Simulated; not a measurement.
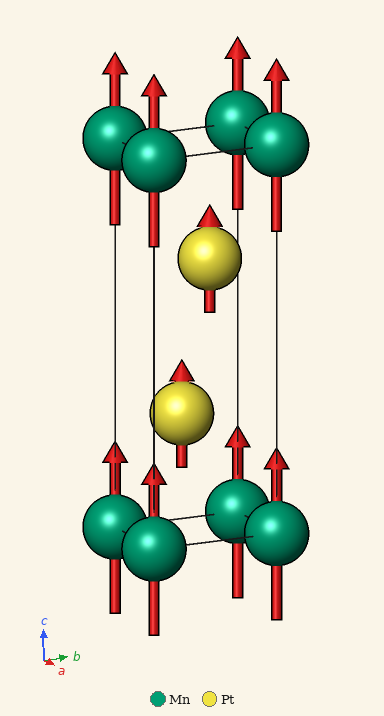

Structure drawing (spheres-only), viewed slightly off an axis. Atoms at the boundary of the simulation cell (the box) are drawn once for each face, edge or corner they touch. Arrows are the site magnetic moments above 0.25 μB; longer means larger, and red and blue are up and down (without spin-orbit coupling the axis itself is arbitrary).

This is the state reached for MnPt₂. Theory: DFT PBE, scalar-relativistic, plane waves, PAW. Numerical settings: plane waves to 420 eV, 12×12×6 k-points, Gaussian smearing of 0.15 eV, collinear spins.

Q: Describe the spin arrangement.

A: Ferromagnetic (within this cell). Site moments: 1 Mn +3.7 μB and 2 Pt +0.3 μB. The net spin moment of the whole cell is 4.5 μB.

The model was built from a structure listed in the Materials Project. The final geometry of a relaxation with DFT PBE, scalar-relativistic, plane waves, PAW is shown.

The PBE cell relaxation behind this (3 atoms in its input) took 6.3 min of wall time on 2 threads of Intel Xeon Platinum 8488C (Sapphire Rapids), with a peak memory of 1.2 GiB. The host was shared, and the program was a development build.
